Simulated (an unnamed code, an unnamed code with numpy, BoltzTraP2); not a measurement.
# What limits the mobility in MgO (Periclase)

Aim: how strongly do carriers in MgO (Periclase) couple to the lattice, and what mobility can be expected?

Calculated with the unnamed code; DFT PBEsol, scalar-relativistic, plane waves, PAW.

The experiments to compare with:

For MgO, rocksalt (wedged single crystal slab, 295 K), “Infrared Optical Properties of Ferropericlase (Mg1-xFexO): Experiment and Theory” (2007, arxiv:0704.2267) gives, by infrared reflectance, oscillator fit: infrared mode (TO phonon at Gamma (T1u)) 396.5 cm⁻¹.

The database entry behind the starting cell differs from later determinations by our own check (about 0.1 % long), so it need not match the best structure at ambient conditions.

**1. Set-up**

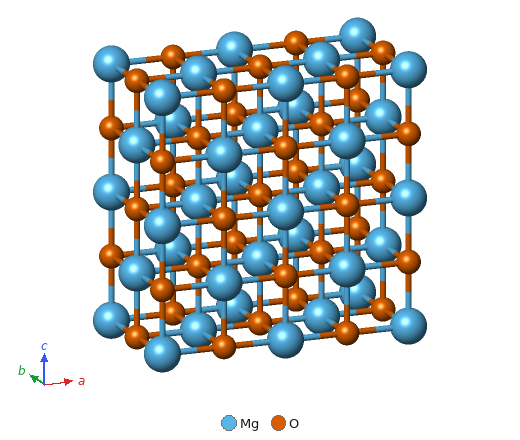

The cell as given, from a free direction (magnesium blue, oxygen orange). 2×1×2 cells are drawn. This picture shows the conventional cell, with its axes. Some periodic images of atoms are drawn too.

**2. The cell as tabulated**

The cell keeps its given size, so that the results do not carry the functional's error in volume. Symmetry or small forces leave the ions in place.

File input.yaml:

```yaml
crystal:
  lattice:
    - [0.0, 2.1085, 2.1085]
    - [2.1085, 0.0, 2.1085]
    - [2.1085, 2.1085, 0.0]
  atoms:
    - { symbol: Mg, position: [0.0, 0.0, 0.0] }
    - { symbol: O, position: [0.5, 0.5, 0.5] }
kpoints:
  mp_grid: { grid: [10, 10, 10] }
hamiltonian:
  xc: pbesol
scf:
  occupations: { method: gaussian, width: 0.02 }
output:
  forces: true
  stress: true
  eigenvalues: true
  populations: true
```

Started as:

```sh
$ dft run input.yaml --threads 4 --pin off --max-ram 9216MiB --backend cpu --events-out ev --progress --plain --runs-dir out
```

Numbers of over 12 decimals in the logs are rounded to 6 here.

Log:

```text
Engine: dft, aarch64-unknown-linux-gnu
Pseudopotentials: kind: paw
Pseudopotential: Mg, paw, valence charge 10, recommended cutoff 420 eV (normal), Mg.paw
Pseudopotential: O, paw, valence charge 6, recommended cutoff 420 eV (normal), O.paw
Functional definition: PBEsol
  exchange = pbesol_x
  correlation = pbesol_c
Crystal: 2 atoms, lattice volume = 18.748 Å³
[...]
k-point 1: bands = [... 4 lower, -9.0960, 7.3079, 7.9021, 7.9021, 13.2047, 22.3480, 23.8624, 23.8624]
  k-point 2: bands = [... 4 lower, -8.7924, 5.9759, 7.7307, 7.7307, 14.3986, 20.8298, 24.3404, 24.3404]
  k-point 46: bands = [... 4 lower, -7.5847, 4.6154, 5.4262, 6.2255, 18.8116, 19.6784, 19.9935, 23.7337]
--- Löwdin populations: 2 sites ---
  site symbol       q [e]
     0     Mg      8.4738
     1      O      7.3745
  spilling = 0.009484 (of n_electrons = 16.000000)
[key lines of the parts left out:]
SCF converged after 6 iterations
Free energy (F): -2475.871378 eV
Fermi energy:    10.270186 eV
P = ⅓ Tr σ = -0.3211 GPa (-3.211 kbar)
```

The job ended after 0.38 s (4 threads of Arm Neoverse V2, shared host; peak memory 0.26 GiB).

This step gave:

```
free energy                         : -2475.8714 eV
pressure                            : -0.3211 GPa
energy per atom                     : -1237.9357 eV
volume per atom                     : 9.374 Å³
VBM k                               : 0, 0, 0
CBM k                               : 0, 0, 0
gap on the ground-state mesh        : 4.600 eV
direct gap on the ground-state mesh : 4.600 eV
```

At this level the gap is 4.60 eV on the k-mesh of the self-consistent run, which can miss the band edges.

**3. Effective masses**

The curvature is taken from levels at small steps around each extremum, in 13 directions and at two step lengths.

input.yaml, the sections that differ from step 2:

```yaml
scf:
  occupations: { method: gaussian, width: 0.01 }
  n_extra_bands: 8
output:
  eigenvalues: true
  eigenstates:
    kpoints:
      - [0.0, 0.0, 0.0]
      - [0.0, 0.002684626, 0.002684626]
      - [0.002684626, 0.0, 0.002684626]
      - [0.002684626, 0.002684626, 0.0]
      - [0.001898317, 0.001898317, 0.003796634]
      - [-0.001898317, 0.001898317, 0.0]
      - [0.001898317, 0.003796634, 0.001898317]
      - [-0.001898317, 0.0, 0.001898317]
      [... 98 more points cut here ...]
checkpoint:
  read: start.run
  write: ck
  compress: false
  write_wavefunctions: false
  write_every: 100000
# crystal, kpoints, hamiltonian: as in step 2
```

Log:

```text
Warning: checkpoint.read: basis.xc_grid differs: saved 2, current 1 (points along each axis for each point of the dense box; where the key is left out runs that use forces, runs that use the stress, dielectric runs by a finite field, finite-displacement phonons, runs of phonons.displacement_patterns under a GGA or a meta-GGA, phonons by method: dfpt, dielectric runs by the response, runs on support functions, runs on [...]
[...]
--- Band table (eV; the first three rows and the last of 47) ---
  k-point 0: bands = [... 4 lower, -9.2065, 7.9701, 7.9701, 7.9701, 12.5703, 23.6252, 23.6252, 23.6252, ... 4 higher]
  k-point 1: bands = [... 4 lower, -9.0959, 7.3079, 7.9021, 7.9021, 13.2048, 22.3481, 23.8625, 23.8625, ... 4 higher]
  k-point 2: bands = [... 4 lower, -8.7923, 5.9759, 7.7307, 7.7307, 14.3987, 20.8299, 24.3405, 24.3405, ... 4 higher]
  k-point 46: bands = [... 4 lower, -7.5846, 4.6155, 5.4262, 6.2255, 18.8116, 19.6784, 19.9936, 23.7338, ... 4 higher]
[key lines of the parts left out:]
SCF converged after 6 iterations
Free energy (F): -2475.871403 eV
Fermi energy:    10.270201 eV
```

It took 0.62 s on 4 threads; peak memory 0.24 GiB.

Numbers from this step:

```yaml
gap: 4.600 eV
least_direct_gap_at_the_extrema: 4.600 eV
```

Principal masses from central differences at 0.008 and 0.03 1/Å; none where several bands meet, where no mass tensor could be fitted or where the gap at the point is too small for a parabola. Band extrema:

```
      band  point  k1  k2  k3  valleys in the zone  degeneracy  E - E_VBM (eV)  direct gap there (eV)  m1 (m_e)  m2 (m_e)  m3 (m_e)  DOS mass of one valley (m_e)  conductivity mass (m_e)  non-parabolicity (1/eV)
conduction      Γ   0   0   0                    1           1             4.6                    4.6      0.34      0.34      0.34                          0.34                     0.34                        -
   valence      Γ   0   0   0                    1           3               0                    4.6         -         -         -                             -                        -                        -
```

The refined gap is 4.600 eV, within a few meV of the value on the ground-state mesh. The valence top is threefold here, which spin–orbit coupling would split.

**4. Deformation potentials**

Levels of different cells share no zero. Differences between bands need none; single edges are taken against the potential at the nuclei and a deep semicore band.

This step: DFT PBEsol, scalar-relativistic, plane waves, PAW (unnamed code with numpy post-processing).

Numbers from this step:

```yaml
bulk_modulus: 156.1 GPa
conduction_volume_potential: -6.088 eV, from the deepest semicore band
valence_volume_potential: 3.494 eV, from the deepest semicore band
c11: 289.7 GPa
c12: 89 GPa
c44: 144 GPa
shear_deformation_potential_b: 0.73 eV (Bir-Pikus, valence band at Γ)
shear_deformation_potential_d: -4.314 eV (Bir-Pikus, valence band at Γ)
effective_acoustic_potentials: 6.09, 6.12 eV, electrons and holes, as the scattering model takes them: the volume part, with a shear part where a uniaxial potential or b and d were obtained; below cubic symmetry the r.m.s. over the strain directions that were run, each counted once
volume_deformation_potential_of_the_gap: -9.581 eV, dE_gap/dlnV
pressure_coefficient_of_the_gap: 61.4 meV/GPa
```

Central differences at +-0.005; hydro per unit volume strain; trig: xy = yz = xz; mean over a degenerate set; potential at the nuclei: smooth potential under a Gaussian of 0.2 Å, mean over atoms; neither reference gives absolute potentials. Deformation, by row:

| strain | band | point | kx (Å⁻¹) | ky (Å⁻¹) | kz (Å⁻¹) | dE/d(strain), from the electrostatic potential at the nuclei (eV) | the same from the deepest semicore band (eV) | lowest branch less the mean (eV) | highest branch less the mean (eV) |
| --- | --- | --- | --- | --- | --- | --- | --- | --- | --- |
| hydro | conduction | Γ | 0 | 0 | 0 | -7.936 | -6.088 | - | - |
| hydro | valence | Γ | 0 | 0 | 0 | 1.645 | 3.494 | 0 | 0 |
| zz | conduction | Γ | 0 | 0 | 0 | -7.941 | -6.086 | - | - |
| zz | valence | Γ | 0 | 0 | 0 | 1.639 | 3.495 | -0.73 | 1.459 |
| trig | conduction | Γ | 0 | 0 | 0 | -0.017 | -0.019 | - | - |
| trig | valence | Γ | 0 | 0 | 0 | 0.005 | 0.004 | -14.95 | 7.473 |

One per cent more volume, by uniform scaling, moves the gap of 4.60 eV by -96 meV.

**5. Linear response at Γ**

The response to fields and displacements at Γ gives ε∞, the Born charges and the optical modes.

This step: DFT PBEsol, scalar-relativistic, plane waves, PAW (unnamed code).

input.yaml, the sections that differ from step 3:

```yaml
scf:
  occupations: { method: fixed }
output:
  eigenvalues: true
phonons:
  method: dfpt
  dielectric: true
  rigid_motions: translations
# crystal, kpoints, hamiltonian: as in step 3
# checkpoint: removed
```

Log:

```text
[...]
Crystal: 2 atoms, lattice volume = 18.748 Å³
Basis set: ecut = 420 eV, 339 PW (Γ), exchange–correlation on 40×40×40 points (8 copies of the dense FFT grid, shifted against one another)
Bands: 12, of which v1, the nominal top of the filled ones, is band 8 counted from 1 (7 counted from 0)
Symmetry: 48 space group operations
k-points: 102 of 1000 (irreducible under 8 space group operations, time reversal used)
[...]
optical modes at Γ + LO–TO along q̂ = [1.0000, 0.0000, 0.0000]:
      ω (cm⁻¹)  modes    IR ((D/Å)²/amu)
[...]
optical modes at Γ + LO–TO along q̂ = [0.0000, 1.0000, 0.0000]:
      ω (cm⁻¹)  modes    IR ((D/Å)²/amu)
        385.66      2            18.7713
        691.02      1             9.3857
  optical modes at Γ + LO–TO along q̂ = [0.0000, 0.0000, 1.0000]:
      ω (cm⁻¹)  modes    IR ((D/Å)²/amu)
        385.66      2            18.7713
        691.02      1             9.3857
[key lines of the parts left out:]
SCF converged after 7 iterations
Free energy (F): -2475.871378 eV
Fermi energy:    7.970075 eV
```

Wall time 2.5 s (4 threads); peak memory 0.35 GiB; 8.4 s of CPU time.

Numbers from this step:

```
Γ frequencies : 0, 0, 0, 385.7, 385.7, 385.7 cm⁻¹ (negative: imaginary), no LO-TO term
point group   : m-3m
```

ε∞:

```
3.25 0.00 0.00
0.00 3.25 0.00
0.00 0.00 3.25
```

ε₀ (ions relaxed, fixed cell):

```
10.43  0.00  0.00
 0.00 10.43  0.00
 0.00  0.00 10.43
```

Born charge (rows field, columns displacement) (e), principal values of the symmetric part by kind of site:

```csv
atom,atoms with these values,low,middle,high,mean
Mg1,1,1.98,1.98,1.98,1.98
O2,1,-1.98,-1.98,-1.98,-1.98
```

In full for O2:

```
-1.98  0.00  0.00
 0.00 -1.98  0.00
 0.00  0.00 -1.98
```

Transverse modes. Lines of the infrared spectrum (strongest = 100):

| position (cm⁻¹) | label | IR intensity ((D/A)^2/amu), degenerate modes summed, relative |
| --- | --- | --- |
| 386 | T1u | 100 |

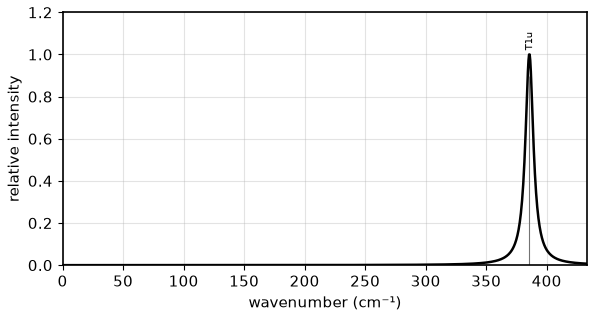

The infrared spectrum, broadened with Lorentzians of width 8 cm⁻¹; bars mark the lines.

No LO-TO term; unit eigenvectors of the mass-weighted matrix. Modes at Γ, with each element's share of the kinetic energy:

```
mode  frequency (cm⁻¹)  symmetry  Mg %  O %
   1               0.0       T1u    60   40
   2               0.0       T1u    60   40
   3               0.0       T1u    60   40
   4             385.7       T1u    40   60
   5             385.7       T1u    40   60
   6             385.7       T1u    40   60
```

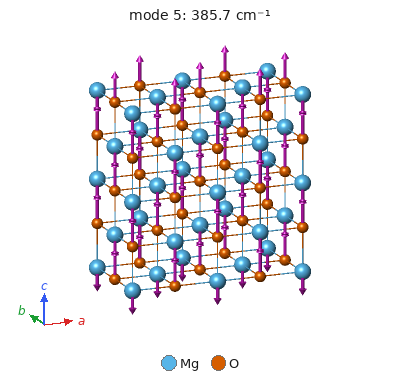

Displacement patterns of mode 5 at Γ; arrows are exaggerated. 2×1×2 conventional cells are drawn. Some periodic images of atoms are drawn too.

The ions raise the dielectric constant from 3.25 to 10.4, as means over the axes. At Γ itself the modes leave out the LO-TO term; with it the longitudinal polar modes lie above their transverse partners.

**6. Models fed with these numbers**

The masses and dielectric data now enter closed formulas: Feynman's polaron for polar coupling, and, with the potentials and the stiffness, relaxation times for acoustic, polar and impurity scattering.

This step: DFT PBEsol, scalar-relativistic, plane waves, PAW (unnamed code with numpy post-processing).

Numbers from this step:

```
electron hydrogenic level : 42.5 meV, effective-mass donor or acceptor, conductivity mass and static constant
electron bohr radius      : 16.2 Å
```

Parabolic valleys; elastic rates added, polar scattering with in-scattering (Rode's ladder). Electrons at 300 K, model:

```
n = N_ionised (cm^-3)  mobility (cm²/Vs)  |S| (uV/K)  conductivity (S/cm)  power factor (uW/cm K²)
              1.00e15                341         908               0.0546                   0.0451
              1.00e16                334         711                0.535                     0.27
              1.00e17                298         517                 4.78                     1.28
              1.00e18                209         327                 33.5                     3.59
              1.00e19                112         138                  180                     3.44
              1.00e20               80.2          41                 1290                     2.17
```

Isotropic Froehlich model, one effective LO mode; binding, v, w, mass and radius near 0 K, while the mobility takes v and w at 300 K. Polarons, by row:

| carrier | Froehlich alpha | alpha hw (meV) | Feynman binding energy (meV) | v | w | model mass v²/w² (band masses) | radius (Å) | Hellwarth mobility at 300 K (cm²/Vs) |
| --- | --- | --- | --- | --- | --- | --- | --- | --- |
| electron | 1.56 | 133 | 137 | 3.13 | 2.74 | 1.31 | 23 | 91.3 |
| hole | 4.2 | 359 | 386 | 3.7 | 2.27 | 2.66 | 4.84 | 2.49 |

300 K, model. Mobility, electron, mobility against carriers:

```csv
carriers (cm^-3),"mobility, electron, mobility (cm²/Vs)"
1.0e15,341
1.0e16,334
1.0e17,298
1.0e18,209
1.0e19,112
1.0e20,80.2
```

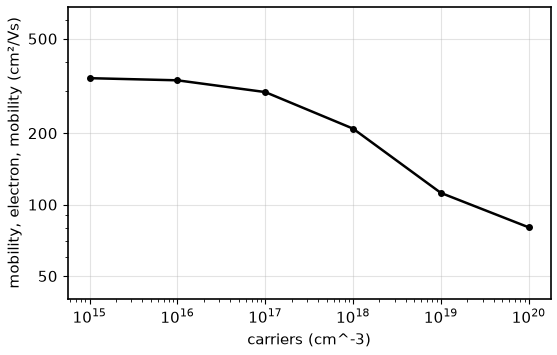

Mobility, electron, mobility, plotted against carriers.

Models at n = N_ionised = 1e16 cm^-3; no intervalley or optical deformation scattering. Table of electron mobility by temperature; values in cm²/Vs:

```
temperature (K)  Hellwarth polaron  acoustic  polar optical  impurity  total
            100              27200     41200          3.0e5     11700   7150
            150               1430     22400          11300     18600   4370
            200                348     14600           2120     26200   1580
            300               91.3      7930            361     42800    334
            400               48.4      5150            138     61200    133
            500               33.5      3690           75.9     81000   73.8
            700               22.1      2230           38.1     1.2e5   37.3
```

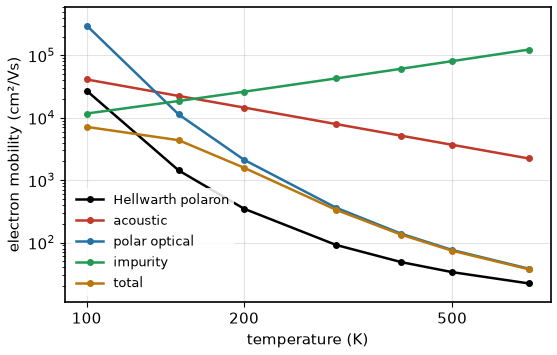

Electron mobility, plotted against temperature.

Models at n = N_ionised = 1e16 cm^-3; no intervalley or optical deformation scattering. The hole mobility, Hellwarth polaron by temperature:

| temperature (K) | hole mobility, Hellwarth polaron (cm²/Vs) |
| --- | --- |
| 100 | 749 |
| 150 | 39.5 |
| 200 | 9.66 |
| 300 | 2.49 |
| 400 | 1.31 |
| 500 | 0.917 |
| 700 | 0.637 |

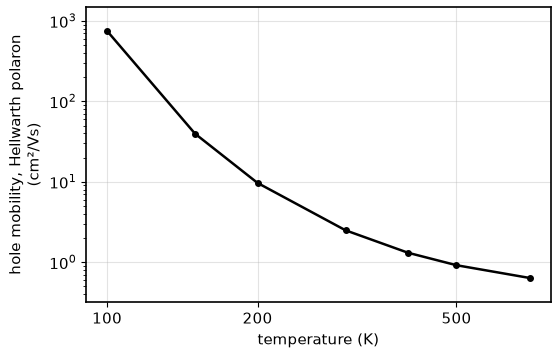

Hole mobility, Hellwarth polaron against temperature.

Formulas: α = (e²/4πε₀ħ)(1/ε∞ − 1/ε₀)√(m/2ħω) with the density-of-states mass of one valley; Feynman's variational v and w at temperature (Ōsaka), with Hellwarth's mobility on the conductivity mass; acoustic rate ∝ D² kT g(E)/C; Brooks–Herring impurities; elastic rates added at each energy, and the polar term solved with its in-scattering on Rode's ladder of energies E ± ħω; hydrogenic level 13.6 eV · m/ε₀² on the conductivity mass. The relaxation-time rows were computed again from the same inputs, since a first pass had left out the in-scattering and read low.

The models took:

| Quantity | Value |
| --- | --- |
| masses from | DFT PBEsol, scalar-relativistic, plane waves, PAW  |
| coupling from | DFT PBEsol, scalar-relativistic, plane waves, PAW  |
| ε∞ | 3.248  |
| ε static | 10.43  |
| LO energy | 85.68 meV, effective (Hellwarth-Biaggio B) |
| longitudinal modulus | 324.7 GPa |
| potential reference | deepest semicore band  |
| electron DOS mass | 0.34 m_e, one valley and band |
| electron conductivity mass | 0.34 m_e |
| electron valleys or bands | 1  |
| electron deformation potential | 6.09 eV (0.5 at least) |
| hole DOS mass | 2.47 m_e, one valley and band |
| hole conductivity mass | 2.25 m_e |
| hole valleys or bands | 3  |

**7. What came out**

| Item | Value |
| --- | --- |
| electron polaron | α = 1.56, binding 137 meV, Hellwarth mobility (polar modes) 91.3 cm²/Vs at 300 K |
| hole polaron | α = 4.2, binding 386 meV, Hellwarth mobility (polar modes) 2.49 cm²/Vs at 300 K |
| electron mobility, model, 300 K, 1e17 cm⁻³ | 298 cm²/Vs |
| electron hydrogenic level | 42.5 meV, effective-mass donor or acceptor, conductivity mass and static constant |
| electron bohr radius | 16.2 Å |

What this shows: The relaxation-time mobilities include in-scattering, computed again from the inputs after a first pass without it. Both carriers couple with intermediate strength, and form large polarons of raised mass. No relaxation-time mobility is given for the hole: its polar coupling is too strong for a scattering picture. The continuum model cannot tell whether a carrier traps itself on a few atoms, as holes do in many halides and oxides. Two models stand side by side: the polaron model dresses the carrier and counts polar modes alone, while the relaxation-time model keeps the bare mass and adds acoustic and impurity scattering, so their mobilities need not agree. Hellwarth's formula also reads low where kT is well under the phonon energy, by about 3kT/2ħω. For electrons at 300 K and 1e16 cm⁻³ the polar optical scattering limits the model's mobility. These are closed-form models on parabolic, isotropic bands, good for trends. They leave out intervalley, optical deformation and piezoelectric scattering, so where polar coupling is weak the mobilities can be several times too high, for holes up to ten times. Semilocal functionals usually give gaps that are too small, and light masses that are too light along with them. Without spin–orbit coupling the valence top is threefold; the coupling would split off one band and change the heavy-hole masses. Heavy hole masses rest on level differences of a few meV, which the changing plane-wave count disturbs at this cutoff; they can be off by a quarter.

Comparison with the measured values:

```
                                      quantity  measured        PBEsol
infrared mode, TO phonon at Gamma (T1u) (cm⁻¹)     396.5  386 (-2.7 %)
```

Measured values from arxiv:0704.2267 (2007).

Verdict: The infrared mode is off by -2.7 %: good agreement. The grades are ours: good and fair within 3 and 7 % for the infrared mode. Zero-point motion and thermal motion (measured at up to 295 K) are not in the computed infrared mode.

[Launcher and loader lines and one remark on files are left out of these logs.]

[Logs are printed without paths, hosts, clocks, repeated set-up lines and the standing remarks that a program may print on its own settings, such as how far it seeks lower states.]

[Hosts, paths, dates, database ids (printed as entryN), source tags and the programs' standing remarks are cut or masked in the printed files.]
